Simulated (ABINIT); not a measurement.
# The band structure of BaTe

BaTe in the cubic space group Fm3̄m; a = 6.986 Å. The plot shows bands calculated in ABINIT with the PBE functional (a plane-wave cutoff of 925 eV). Dots are the computed points. Zero is the top of the valence band.

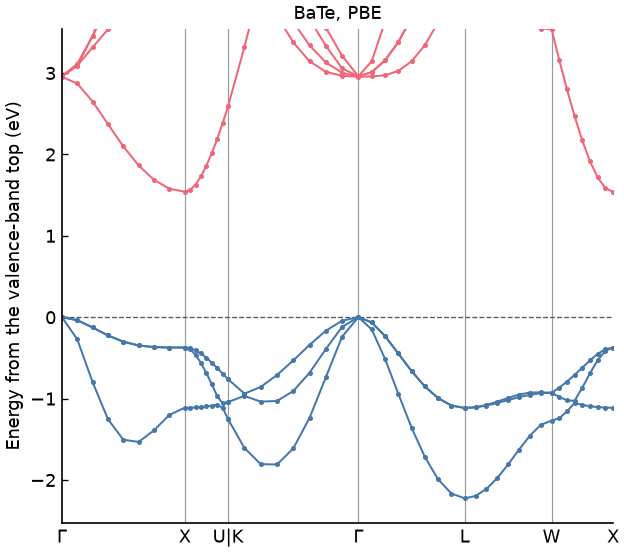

Along this path the valence-band top lies at Γ and the conduction-band bottom at X. That makes an indirect gap of 1.54 eV. Vertical transitions start at 1.91 eV, at X. The top valence bands (3 of them) reach down to −2.2 eV. Gaps from PBE tend to fall short of measured ones, often by a third or more. Spin–orbit coupling is left out; with Te in the crystal it would split and shift some of these bands, gaps included.

Wall times in the study that this comes from, which may hold more runs than are used here (ABINIT, PBE, BaTe, 2 atoms, cutoff 34 Ha), all on 1 thread of Arm Neoverse V1, shared host:

| run | k-mesh | wall time |
| --- | --- | --- |
| SCF | 6×6×6 | 51 s |
| bands | – | 75 s |

Each time is that of one step. Some steps read the files of earlier runs, which need not all be listed here.
